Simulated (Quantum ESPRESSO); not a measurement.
# Bands by layer and vacuum level of monolayer T-MgBr2, part 3 of 3

Aim: the bands that angle-resolved photoemission would see on monolayer T-MgBr2, and the vacuum level.

Quantum ESPRESSO 7.5; DFT, PBEsol, plane waves, ultrasoft GBRV pseudopotentials, scalar-relativistic.

So far, gap on the k-mesh (eV): step 2 (relaxing the atoms) 4.85.

**5. Bands by layer**

The bands are solved at chosen points on the fixed potential, and their plane-wave coefficients give each state's share by layer.

Input file bands.in:

```
&control
  calculation = 'bands'
  prefix = 'pes'
  outdir = './tmp'
  pseudo_dir = './pp'
  verbosity = 'high'
/
&system
  ibrav = 0
  nat = 3
  ntyp = 2
  ecutwfc = 40.0
  ecutrho = 200.0
  occupations = 'smearing'
  nbnd = 20
  smearing = 'fd'
  degauss = 0.00147
/
&electrons
  conv_thr = 1.8e-08
  mixing_beta = 0.3
  electron_maxstep = 120
  mixing_mode = 'local-TF'
  diago_full_acc = .true.
/
ATOMIC_SPECIES
Br 79.9040 br_pbesol_v1.4.uspp.F.UPF
Mg 24.3050 mg_pbesol_v1.4.uspp.F.UPF
CELL_PARAMETERS angstrom
 3.810000230 0.000000000 0.000000000
 -1.905000110 3.299555450 0.000000000
 0.000000000 0.000000000 18.130000380
ATOMIC_POSITIONS crystal
Br 0.333333330 0.666666670 0.582741310
Mg 0.000000000 0.000000000 0.500000000
Br 0.666666670 0.333333330 0.417258690
K_POINTS crystal
48
 0.33333333 0.33333333 0.00000000 1
 0.31666667 0.31666667 0.00000000 1
 0.30000000 0.30000000 0.00000000 1
 0.28333333 0.28333333 0.00000000 1
 0.26666667 0.26666667 0.00000000 1
 0.25000000 0.25000000 0.00000000 1
 ! [... 40 more points ...]
 0.36666667 0.26666667 0.00000000 1
 0.35000000 0.30000000 0.00000000 1
```

Command:

```console
> OMP_NUM_THREADS=1 mpirun -n 4 pw.x -nk 4 -in bands.in > bands.out
```

Output:

```text
[banner, memory and clock lines left out]
Program PWSCF v.7.5 starts

          URL

     Atomic positions and unit cell read from directory:
     ./tmp/pes.save/

     Message from routine setup:
     using ibrav=0 with symmetry is DISCOURAGED, use correct ibrav instead

     G-vector sticks info

     bravais-lattice index     =            0
     lattice parameter (alat)  =       7.1999  a.u.
     unit-cell volume          =    1538.0656 (a.u.)^3
     number of atoms/cell      =            3
     number of atomic types    =            2
     number of electrons       =        24.00
     number of Kohn-Sham states=           20
     kinetic-energy cutoff     =      40.0000  Ry
     charge density cutoff     =     200.0000  Ry
     Exchange-correlation= SLA  PW   PSX  PSC
                           (   1   4  10   8   0   0   0)

     celldm(1)=   7.199857  celldm(2)=   0.000000  celldm(3)=   0.000000
     celldm(4)=   0.000000  celldm(5)=   0.000000  celldm(6)=   0.000000

     crystal axes: (cart. coord. in units of alat)
               a(1) = (   1.000000   0.000000   0.000000 )
               a(2) = (  -0.500000   0.866025   0.000000 )
               a(3) = (   0.000000   0.000000   4.758530 )

     reciprocal axes: (cart. coord. in units 2 pi/alat)
               b(1) = (  1.000000  0.577351 -0.000000 )
               b(2) = (  0.000000  1.154701  0.000000 )
               b(3) = (  0.000000 -0.000000  0.210149 )

     PseudoPot. # 1 for Br read from file:
     ./pp/br_pbesol_v1.4.uspp.F.UPF
     Pseudo is Ultrasoft + core correction, Zval =  7.0
     Generated by new atomic code, or converted to UPF format
     Using radial grid of  879 points,  6 beta functions with:
                l(1) =   0
                l(2) =   0
                l(3) =   1
                l(4) =   1
                l(5) =   2
                l(6) =   2
     Q(r) pseudized with  8 coefficients,  rinner =    1.200   1.200   1.200
                                                       1.200   1.200

     PseudoPot. # 2 for Mg read from file:
     ./pp/mg_pbesol_v1.4.uspp.F.UPF
     Pseudo is Ultrasoft, Zval = 10.0
     Generated by new atomic code, or converted to UPF format
     Using radial grid of  821 points,  7 beta functions with:
                l(1) =   0
                l(2) =   0
                l(3) =   0
                l(4) =   1
                l(5) =   1
                l(6) =   2
                l(7) =   2
     Q(r) pseudized with  8 coefficients,  rinner =    1.200   1.200   1.200
                                                       1.200   1.200

     atomic species   valence    mass     pseudopotential
     Br                7.00    79.90400     Br( 1.00)
     Mg               10.00    24.30500     Mg( 1.00)

     12 Sym. Ops., with inversion, found

                                    s                        frac. trans.

      isym =  1     identity

 cryst.   s( 1) = (     1          0          0      )
                  (     0          1          0      )
                  (     0          0          1      )

 cart.    s( 1) = (  1.0000000  0.0000000  0.0000000 )
                  (  0.0000000  1.0000000  0.0000000 )
                  (  0.0000000  0.0000000  1.0000000 )

      isym =  2     180 deg rotation - cart. axis [1,0,0]

 cryst.   s( 2) = (     1          0          0      )
                  (    -1         -1          0      )
                  (     0          0         -1      )

 cart.    s( 2) = (  1.0000000 -0.0000000  0.0000000 )
                  (  0.0000000 -1.0000000  0.0000000 )
                  (  0.0000000  0.0000000 -1.0000000 )

      isym =  3     120 deg rotation - cryst. axis [0,0,1]

 cryst.   s( 3) = (     0          1          0      )
                  (    -1         -1          0      )
                  (     0          0          1      )

 cart.    s( 3) = ( -0.5000000 -0.8660258  0.0000000 )
                  (  0.8660250 -0.5000000  0.0000000 )
                  (  0.0000000  0.0000000  1.0000000 )

      isym =  4     120 deg rotation - cryst. axis [0,0,-1]

 cryst.   s( 4) = (    -1         -1          0      )
                  (     1          0          0      )
                  (     0          0          1      )

 cart.    s( 4) = ( -0.5000000  0.8660258  0.0000000 )
                  ( -0.8660250 -0.5000000  0.0000000 )
                  (  0.0000000  0.0000000  1.0000000 )

      isym =  5     180 deg rotation - cryst. axis [0,1,0]

 cryst.   s( 5) = (    -1         -1          0      )
[...]
cart.    s( 5) = ( -0.5000000 -0.8660258  0.0000000 )
[...]
isym =  6     180 deg rotation - cryst. axis [1,1,0]

 cryst.   s( 6) = (     0          1          0      )
[...]
cart.    s( 6) = ( -0.5000000  0.8660258  0.0000000 )
[...]
isym =  7     inversion

 cryst.   s( 7) = (    -1          0          0      )
[...]
cart.    s( 7) = ( -1.0000000 -0.0000000  0.0000000 )
[...]
isym =  8     inv. 180 deg rotation - cart. axis [1,0,0]

 cryst.   s( 8) = (    -1          0          0      )
[...]
cart.    s( 8) = ( -1.0000000  0.0000000  0.0000000 )
[...]
isym =  9     inv. 120 deg rotation - cryst. axis [0,0,1]

 cryst.   s( 9) = (     0         -1          0      )
[...]
cart.    s( 9) = (  0.5000000  0.8660258  0.0000000 )
[...]
isym = 10     inv. 120 deg rotation - cryst. axis [0,0,-1]

 cryst.   s(10) = (     1          1          0      )
[...]
cart.    s(10) = (  0.5000000 -0.8660258  0.0000000 )
[...]
isym = 11     inv. 180 deg rotation - cryst. axis [0,1,0]

 cryst.   s(11) = (     1          1          0      )
                  (     0         -1          0      )
                  (     0          0          1      )

 cart.    s(11) = (  0.5000000  0.8660258  0.0000000 )
                  (  0.8660250 -0.5000000  0.0000000 )
                  (  0.0000000  0.0000000  1.0000000 )

      isym = 12     inv. 180 deg rotation - cryst. axis [1,1,0]

 cryst.   s(12) = (     0         -1          0      )
                  (    -1          0          0      )
                  (     0          0          1      )

 cart.    s(12) = (  0.5000000 -0.8660258  0.0000000 )
                  ( -0.8660250 -0.5000000  0.0000000 )
                  (  0.0000000  0.0000000  1.0000000 )

   Cartesian axes

     site n.     atom                  positions (alat units)
         1        Br     tau(   1) = (  -0.0000000   0.5773500   2.7729920  )
[...]
k(    9) = (   0.2000000   0.3464103   0.0000000), wk =   0.0416667
        k(   10) = (   0.1833333   0.3175428   0.0000000), wk =   0.0416667
        k(   11) = (   0.1666667   0.2886753   0.0000000), wk =   0.0416667
        k(   12) = (   0.1500000   0.2598077   0.0000000), wk =   0.0416667
        k(   13) = (   0.1333333   0.2309402   0.0000000), wk =   0.0416667
        k(   14) = (   0.1166667   0.2020727   0.0000000), wk =   0.0416667
        k(   15) = (   0.1000000   0.1732052   0.0000000), wk =   0.0416667
        k(   16) = (   0.0833333   0.1443376   0.0000000), wk =   0.0416667
[...]
cryst. coord.
[...]
k(   41) = (   0.4666667   0.0666667   0.0000000), wk =   0.0416667
        k(   42) = (   0.4500000   0.1000000   0.0000000), wk =   0.0416667
        k(   43) = (   0.4333333   0.1333333   0.0000000), wk =   0.0416667
        k(   44) = (   0.4166667   0.1666667   0.0000000), wk =   0.0416667
        k(   45) = (   0.4000000   0.2000000   0.0000000), wk =   0.0416667
        k(   46) = (   0.3833333   0.2333333   0.0000000), wk =   0.0416667
        k(   47) = (   0.3666667   0.2666667   0.0000000), wk =   0.0416667
        k(   48) = (   0.3500000   0.3000000   0.0000000), wk =   0.0416667

     Dense  grid:    73403 G-vectors     FFT dimensions: (  36,  36, 160)

     Smooth grid:    52667 G-vectors     FFT dimensions: (  30,  30, 144)

     Dynamical RAM for                 wfc:       2.01 MB

     Dynamical RAM for     wfc (w. buffer):       2.01 MB

     Dynamical RAM for           str. fact:       2.24 MB

     Dynamical RAM for           local pot:       0.00 MB

     Dynamical RAM for          nlocal pot:       5.51 MB

     Dynamical RAM for                qrad:       3.03 MB

     Dynamical RAM for          rho,v,vnew:       8.11 MB

     Dynamical RAM for           G-vectors:       4.60 MB

     Dynamical RAM for          h,s,v(r/c):       0.07 MB

     Dynamical RAM for          <psi|beta>:       0.02 MB

     Dynamical RAM for                 psi:       4.01 MB

     Dynamical RAM for                hpsi:       4.01 MB

     Dynamical RAM for                spsi:       4.01 MB

     Dynamical RAM for      wfcinit/wfcrot:       4.02 MB

     Dynamical RAM for           addusdens:      58.80 MB

     The potential is recalculated from file :
     ./tmp/pes.save/charge-density

     negative rho (up, down):  7.942E-05 0.000E+00
     Starting wfcs are   13 randomized atomic wfcs +    7 random wfcs

     Band Structure Calculation
     Davidson diagonalization with overlap

     Computing kpt #:     1  of    12 on this pool

     Computing kpt #:     2  of    12 on this pool

     Computing kpt #:     3  of    12 on this pool

     Computing kpt #:     4  of    12 on this pool

     Computing kpt #:     5  of    12 on this pool

     Computing kpt #:     6  of    12 on this pool
     c_bands:  1 eigenvalues not converged

     Computing kpt #:     7  of    12 on this pool

     Computing kpt #:     8  of    12 on this pool

     Computing kpt #:     9  of    12 on this pool

     Computing kpt #:    10  of    12 on this pool

     Computing kpt #:    11  of    12 on this pool

     Computing kpt #:    12  of    12 on this pool
     c_bands:  1 eigenvalues not converged

     ethr =  7.50E-11,  avg # of iterations = 95.9

     End of band structure calculation

          k = 0.3333 0.5774 0.0000 (  6567 PWs)   bands (ev):

   -77.7108 -44.6693 -44.6693 -44.6678 -16.8657 -16.8657  -6.9046  -6.3770
    -6.3770  -5.7373  -4.6064  -4.6064   2.5083   4.1742   4.1742   5.6115
     6.0761   6.0761   6.1788   6.5595

          k = 0.3167 0.5485 0.0000 (  6583 PWs)   bands (ev):

   -77.7108 -44.6694 -44.6691 -44.6678 -16.8833 -16.8522  -6.9233  -6.3906
    -6.3443  -5.7068  -4.6553  -4.5593   2.5043   4.1226   4.2126   5.5445
     5.9611   6.0805   6.2082   6.5706

          k = 0.3000 0.5196 0.0000 (  6581 PWs)   bands (ev):

   -77.7108 -44.6695 -44.6689 -44.6678 -16.9067 -16.8419  -6.9598  -6.4223
    -6.2619  -5.6269  -4.7091  -4.5109   2.4988   4.0409   4.2547   5.4248
     5.7962   5.9912   6.2025   6.5455

          k = 0.2833 0.4907 0.0000 (  6567 PWs)   bands (ev):

   -77.7108 -44.6696 -44.6687 -44.6678 -16.9361 -16.8354  -6.9902  -6.4517
    -6.1558  -5.5163  -4.7642  -4.4636   2.4991   3.9452   4.2814   5.2942
     5.6309   5.8516   6.1129   6.4609

          k = 0.2667 0.4619 0.0000 (  6563 PWs)   bands (ev):

   -77.7108 -44.6697 -44.6685 -44.6678 -16.9716 -16.8333  -7.0030  -6.4653
    -6.0421  -5.3880  -4.8155  -4.4191   2.5084   3.8482   4.2754   5.1492
     5.4763   5.7303   5.9413   6.3085

          k = 0.2500 0.4330 0.0000 (  6559 PWs)   bands (ev):

   -77.7108 -44.6696 -44.6684 -44.6678 -17.0128 -16.8359  -6.9943  -6.4557
    -5.9312  -5.2498  -4.8563  -4.3789   2.5271   3.7586   4.2230   4.9974
     5.3325   5.6345   5.7271   6.1096

          k = 0.2333 0.4041 0.0000 (  6557 PWs)   bands (ev):

   -77.7108 -44.6696 -44.6682 -44.6679 -17.0591 -16.8430  -6.9651  -6.4192
    -5.8307  -5.1069  -4.8784  -4.3441   2.5535   3.6814   4.1141   4.8722
     5.1887   5.5054   5.5079   5.9080

          k = 0.2167 0.3753 0.0000 (  6565 PWs)   bands (ev):

   -77.7108 -44.6695 -44.6680 -44.6679 -17.1097 -16.8547  -6.9195  -6.3546
    -5.7451  -4.9632  -4.8745  -4.3154   2.5837   3.6186   3.9519   4.7922
     5.0204   5.3067   5.3369   5.7379

          k = 0.2000 0.3464 0.0000 (  6537 PWs)   bands (ev):

[...]
4.8105   5.1454   5.1858   5.6222

          k = 0.1833 0.3175 0.0000 (  6555 PWs)   bands (ev):

[...]
4.6149   5.0121   5.1267   5.5675

          k = 0.1667 0.2887 0.0000 (  6559 PWs)   bands (ev):

[...]
4.4529   4.9064   5.1515   5.5631

          k = 0.1500 0.2598 0.0000 (  6573 PWs)   bands (ev):

[...]
4.2831   4.8388   5.1798   5.5913

          k = 0.1333 0.2309 0.0000 (  6573 PWs)   bands (ev):

[...]
4.1347   4.8187   5.1356   5.6340

          k = 0.1167 0.2021 0.0000 (  6571 PWs)   bands (ev):

[...]
4.0329   4.8471   5.0366   5.6708

          k = 0.1000 0.1732 0.0000 (  6571 PWs)   bands (ev):

[...]
4.0035   4.9151   4.9333   5.6512

          k = 0.0833 0.1443 0.0000 (  6593 PWs)   bands (ev):

[...]
4.0437   4.8553   5.0041   5.5098

[...]
k = 0.4667 0.3464 0.0000 (  6594 PWs)   bands (ev):

[...]
5.4248   6.1941   6.2777   6.6755

          k = 0.4500 0.3753 0.0000 (  6572 PWs)   bands (ev):

[...]
5.2044   6.2485   6.3187   6.7836

          k = 0.4333 0.4041 0.0000 (  6584 PWs)   bands (ev):

[...]
4.9912   6.2915   6.3677   6.8075

          k = 0.4167 0.4330 0.0000 (  6588 PWs)   bands (ev):

[...]
5.0583   6.3175   6.4095   6.7807

          k = 0.4000 0.4619 0.0000 (  6574 PWs)   bands (ev):

   -77.7108 -44.6699 -44.6685 -44.6678 -16.9348 -16.8409  -7.1346  -6.5803
    -5.9008  -5.3938  -4.7068  -4.4931   2.2952   3.8216   4.0784   4.7520
     5.2488   6.3128   6.4163   6.7632

          k = 0.3833 0.4907 0.0000 (  6598 PWs)   bands (ev):

   -77.7108 -44.6697 -44.6687 -44.6678 -16.9171 -16.8418  -7.0598  -6.5128
    -6.0767  -5.5099  -4.7064  -4.5076   2.4016   4.0033   4.1669   4.8977
     5.4840   6.2650   6.3732   6.7497

          k = 0.3667 0.5196 0.0000 (  6583 PWs)   bands (ev):

   -77.7108 -44.6696 -44.6689 -44.6678 -16.8990 -16.8457  -6.9860  -6.4478
    -6.2279  -5.6221  -4.6846  -4.5315   2.4681   4.1238   4.1615   5.2014
     5.7409   6.1783   6.3045   6.6930

          k = 0.3500 0.5485 0.0000 (  6583 PWs)   bands (ev):

   -77.7108 -44.6694 -44.6691 -44.6678 -16.8816 -16.8534  -6.9274  -6.3975
    -6.3359  -5.7058  -4.6494  -4.5647   2.5003   4.1554   4.1789   5.4945
     5.9702   6.0902   6.2342   6.6009

     XML data file, pseudopotentials, collected wavefunctions

                                        0.00s GPU  (    1269 calls)
```

Run time: 44 s. Hardware: 4 MPI ranks of Intel Xeon at 2.70GHz, shared host; 2.9 min of CPU time.

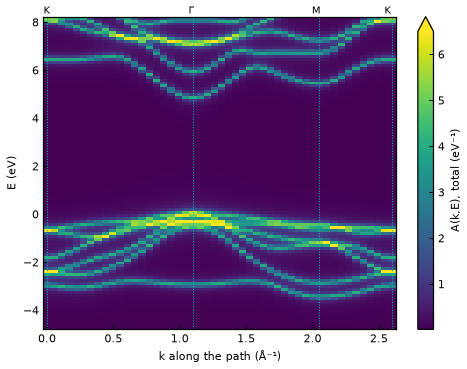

A(k,E), total over k along the path and E. Zero: valence-band maximum.

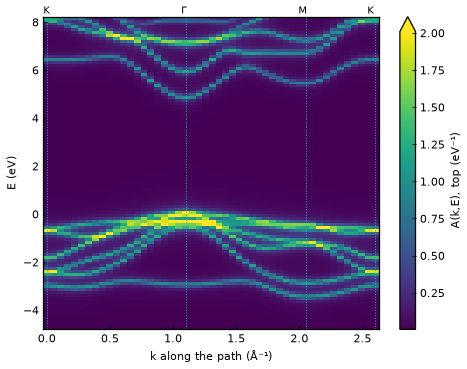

A(k,E), top over k along the path and E. Zero: valence-band maximum.

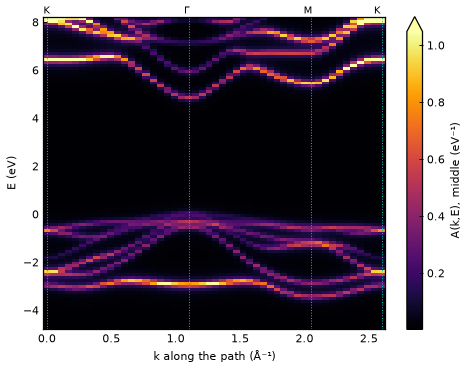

A(k,E), middle over k along the path and E. Zero: valence-band maximum.

Peaks of A(k,E) at the labelled points: for each region the eleven nearest the zero at most, each over 6 % of that point's highest, and the highest may be left out; weight and spread sum the levels within three half widths or 0.3 eV, so near peaks share levels. Peaks of the spectral function, the first 40 of 66 rows:

```tsv
point	weight on	E (eV)	A (1/eV)	weight near the peak	rms spread of levels (eV)
K	total	-2.96	4.155	1	0
K	total	-2.44	8.125	2	0
K	total	-1.8	4.16	1	0
K	total	-0.66	7.886	2	0
K	total	6.44	3.984	1	0
K	total	8.12	7.869	2	0
K	top	-2.96	1.13	0.271	0
K	top	-2.44	2.283	0.561	0
K	top	-1.8	1.445	0.35	0
K	top	-0.66	2.409	0.611	0
K	top	6.44	0.905	0.227	0
K	top	8.12	1.879	0.477	0
K	middle	-2.96	0.503	0.121	0
K	middle	-2.44	1.139	0.283	0
K	middle	-0.66	0.794	0.201	0
K	middle	6.44	1.331	0.334	0
K	middle	8.12	2.426	0.617	0
Γ	total	-2.94	3.995	1	0
Γ	total	-0.52	5.381	3	0.091
Γ	total	-0.34	8.955	3	0.091
Γ	total	0	8.481	2	0
Γ	total	4.84	3.985	1	0
Γ	total	5.96	4.051	1	0
Γ	total	7.1	6.069	2	0.046
Γ	total	8.1	4.097	1	0
Γ	top	-2.94	0.999	0.25	0
Γ	top	-0.52	1.595	0.935	0.089
Γ	top	-0.34	2.891	0.935	0.089
Γ	top	0	2.915	0.691	0
Γ	top	4.84	1.078	0.27	0
Γ	top	5.96	1.187	0.294	0
Γ	top	7.14	1.654	0.504	0.043
Γ	top	8.1	0.892	0.218	0
Γ	middle	-2.94	1.068	0.268	0
Γ	middle	-0.52	0.454	0.216	0.096
Γ	middle	-0.34	0.559	0.216	0.096
Γ	middle	0	0.314	0.07	0
Γ	middle	4.84	0.519	0.131	0
Γ	middle	5.96	0.324	0.08	0
Γ	middle	7.14	0.149	0.042	0.039
```

States with weight above 0.08 nearest the zero at K of the zone, within the window kept, -3.4 to 8.2 eV (levels that the program groups as degenerate share a row):

```tsv
E (eV)	weight, total	weight, top	weight, middle
-2.97	1.00	0.27	0.12
-2.44	2.00	0.56	0.28
-1.80	1.00	0.35	0.02
-0.67	2.00	0.61	0.20
6.44	1.00	0.23	0.33
8.11	2.00	0.48	0.62
```

States with weight above 0.08 nearest the zero at Γ of the zone, within the window kept, -3.4 to 8.2 eV (levels that the program groups as degenerate share a row):

```tsv
E (eV)	weight, total	weight, top	weight, middle
-2.94	1.00	0.25	0.27
-0.53	1.00	0.28	0.09
-0.34	2.00	0.65	0.12
0.00	2.00	0.69	0.07
4.84	1.00	0.27	0.13
5.96	1.00	0.29	0.08
7.06	1.00	0.17	0.01
7.15	1.00	0.34	0.03
8.10	1.00	0.22	0.02
```

States with weight above 0.08 nearest the zero at M of the zone, within the window kept, -3.4 to 8.2 eV (levels that the program groups as degenerate share a row):

```tsv
E (eV)	weight, total	weight, top	weight, middle
-3.44	1.00	0.27	0.13
-2.87	1.00	0.30	0.11
-1.24	1.00	0.30	0.14
-1.13	1.00	0.30	0.09
-0.62	1.00	0.28	0.12
-0.44	1.00	0.35	0.02
5.45	1.00	0.22	0.24
6.72	1.00	0.27	0.16
7.24	1.00	0.26	0.23
```

**6. What came out**

```yaml
ionisation_potential: 7.35 eV
electron_affinity_kohn_sham: 2.50 eV
```

The valence top of monolayer T-MgBr2 lies 7.35 eV below the vacuum and the lowest empty level 2.50 eV. The gap on the path is direct at Γ. The in-plane lattice is the parent's, not this functional's own, and band edges are sensitive to such strain. The affinity uses the Kohn–Sham gap, which is too small, so the true affinity is lower and the true ionisation potential usually higher.

[Logs are printed without paths, hosts, clocks, repeated set-up lines and the standing remarks that a program may print on its own settings, such as how far it seeks lower states.]

[Hosts, paths, dates, database ids (printed as entryN), source tags and the programs' standing remarks are cut or masked in the printed files.]

[Maps of the electrostatic potential energy from the unnamed code leave out the sawtooth potential of an applied field or a dipole correction, so their vacuum need not be flat; work functions include it.]
